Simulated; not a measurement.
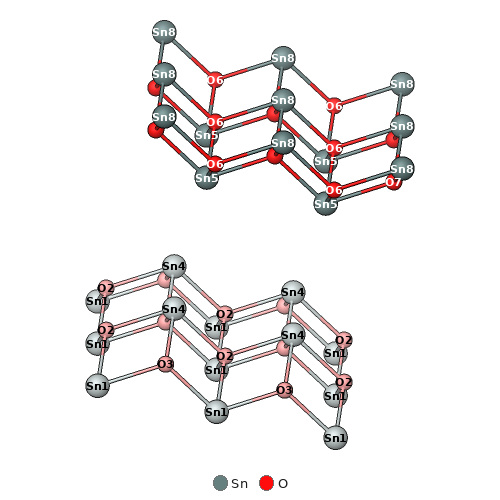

The system is a bilayer of two SnO sheets, the upper one turned by 180 degrees about the normal (8 atoms in the cell); the picture shows the structure at the first grid point; the lower layer is drawn fainter. The upper layer of a bilayer is slid over the lower one; relaxed at each slide: the heights of all atoms; the origin of the map has Sn5 above Sn4. Places are given modulo a cell vector. The map is drawn in real space over the plane of the slide. The scan uses an 8 × 8 grid; 15 points were computed and 49 follow by symmetry. Energies are in meV/Å², from the lowest grid point. The relaxed layer distance jumps between some neighbouring points. All numbers below come from an electronic-structure code, DFT PBE+D3(BJ), scalar-relativistic, plane waves, PAW. Settings: cutoff 420 eV, k-mesh 7×7×1, gaussian smearing 0.05 eV, no spin polarisation.

Its coordinates:

```
CELL_PARAMETERS angstrom
3.82015 0.00030 0.00000
-0.00030 3.82015 0.00000
0.00000 0.00000 22.22608
ATOMIC_POSITIONS crystal
Sn 0.99994 0.99993 0.20246
O 0.99995 0.49995 0.25560
O 0.49996 0.99995 0.25560
Sn 0.49994 0.49994 0.30874
Sn 0.49994 0.49994 0.51037
O 0.49996 0.99995 0.56352
O 0.99995 0.49995 0.56352
Sn 0.99994 0.99993 0.61665
```

Range: slide of the upper layer along the first cell vector from 0.000 to 0.875; slide of the upper layer along the second cell vector from 0.000 to 0.875.

What landscape does the calculation give?

Answer. The lowest grid point is at (4/8, 4/8) of the cell vectors. The highest grid point, (0/8, 0/8) of the cell vectors, lies 25.4 meV/Å² above the lowest. Facing atoms of the upper layer at the lowest point: Sn above Sn of a deeper plane, the O behind them above O; at the highest: Sn above Sn, the O behind them above O. The relaxed distance between the facing planes is 2.47 Å at the lowest and 4.48 Å at the highest point.

```
second ↓, first →   0/8   1/8   2/8   3/8   4/8   5/8   6/8   7/8
              7/8  25.1  24.7  23.4  20.9  18.8  20.9  23.4  24.7
              6/8  23.9  23.4  21.5  17.1  13.2  17.1  21.5  23.4
              5/8  21.8  20.9  17.1   9.0   4.2   9.0  17.1  20.9
              4/8  20.1  18.8  13.2   4.2   0.0   4.2  13.2  18.8
              3/8  21.8  20.9  17.1   9.0   4.2   9.0  17.1  20.9
              2/8  23.9  23.4  21.5  17.1  13.2  17.1  21.5  23.4
              1/8  25.1  24.7  23.4  20.9  18.8  20.9  23.4  24.7
              0/8  25.4  25.1  23.9  21.8  20.1  21.8  23.9  25.1
```

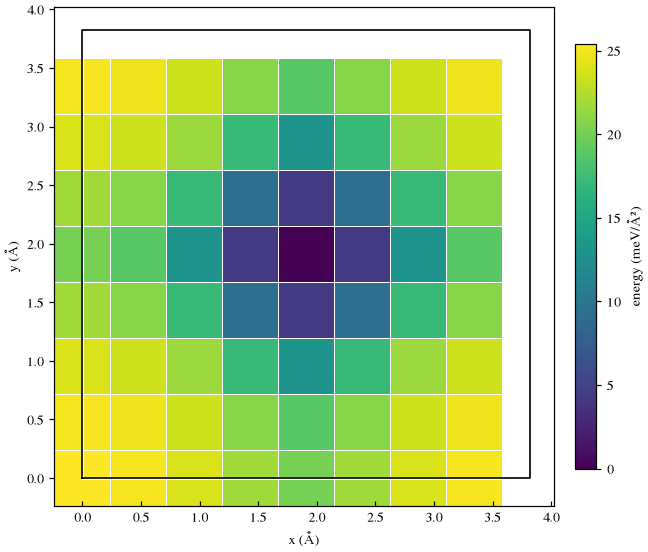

The picture shows one coloured cell a grid point, the outline of one cell of the plane.

Each point was launched as `dft run input.yaml --threads 2 --pin off --max-ram 6144MiB --backend cpu --events-out ev --progress --plain --runs-dir out`. The whole map (15 points run) took 41 min on 2 threads of Arm Neoverse N1 (shared host).

PAW datasets: the set soft_1.
